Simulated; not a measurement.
# SrO: infrared lines

SrO, cubic, space group Fm3̄m (No. 225); a = 5.064 Å. The modes were computed with LDA by linear response (a plane-wave cutoff of 420 eV and 8 × 8 × 8 k-points), at the computed lattice constants. Each line is drawn with a width of 8 cm⁻¹, chosen for the plot; the lines are those of transverse modes, and the longitudinal ones of polar modes lie higher.

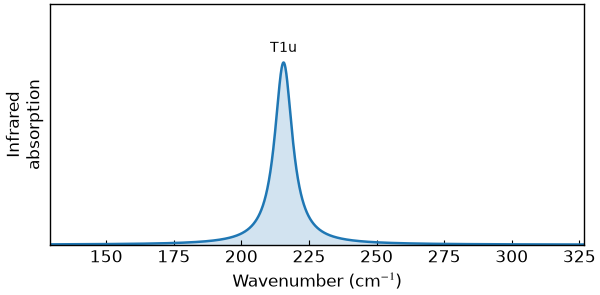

With two atoms in the primitive cell there are 3 optical modes. The two transverse ones lie at 215.6 cm⁻¹; the longitudinal one is lifted by its electric field. The vibrations raise the dielectric constant from 3.88 (electrons alone) to 18.61. By the Lyddane–Sachs–Teller relation the longitudinal partner of the single infrared mode then lies at 472 cm⁻¹.

Measured cost: 6 s on 4 threads of Arm Neoverse V2, shared host (DFPT phonons, LDA, SrO, 2 atoms, k-mesh 8×8×8, cutoff 420 eV).
